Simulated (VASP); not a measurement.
# Band structure of NbB₂

NbB₂ in the hexagonal space group P6/mmm, with a = 3.151 Å and c = 3.313 Å. The plot shows bands taken from a PBEsol calculation by VASP (11 × 11 × 9 k-points). Zero is the Fermi level.

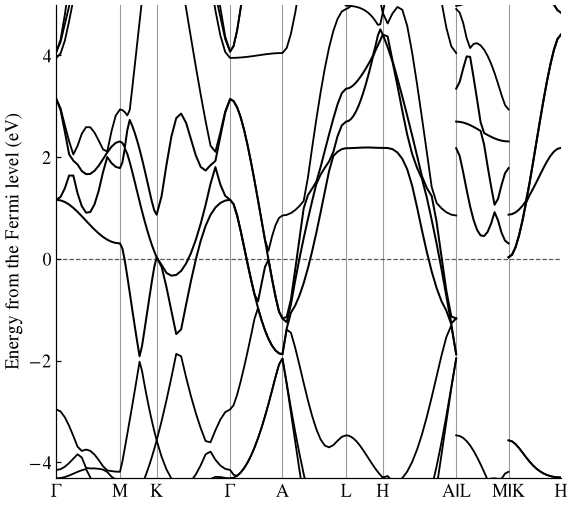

Three bands cross the Fermi level on these lines, so there is no gap. The lowest of them runs from −1.92 eV between K and M (about 47 % of the way from K) to 2.19 eV between H and L (about 47 % of the way from H). Another, higher up, runs from −1.27 eV between A and H (about 7 % of the way from A) to 4.41 eV at H.

The run (VASP, SCF and bands, PBEsol, NbB2, 3 atoms, k-mesh 11×11×9, cutoff 420 eV) took 13 s on 4 MPI ranks of Intel Xeon Platinum 8488C (Sapphire Rapids), shared host.
